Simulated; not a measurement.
# LuCuS₂: electron bands

LuCuS₂ in the trigonal space group P3m1; a = 3.799 Å and c = 5.989 Å. The bands below were computed with LDA (a plane-wave cutoff of 420 eV and 9 × 9 × 6 k-points). Dots are the computed points. Zero is the top of the valence band.

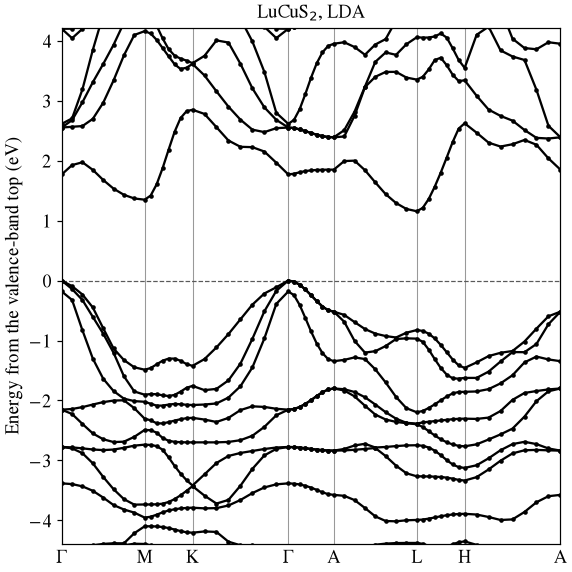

On the lines shown, the highest filled state is at Γ, the lowest empty one at L. The gap between them is 1.16 eV and indirect; the smallest vertical gap is 1.77 eV, at Γ. Gaps from LDA tend to fall short of measured ones, often by a third or more. Whether LuCuS₂ takes this structure at room conditions isn't tested here.

Run times and hardware (LDA, LuCuS2, 4 atoms, k-mesh 9×9×6, cutoff 420 eV), all on 2 threads of AMD EPYC 9R45 (Zen 5), shared host:

| run | dense mesh | wall time |
| --- | --- | --- |
| SCF | – | 3.1 s |
| SCF, dense-mesh levels and bands, from a saved state | 18×18×10 | 12 s |
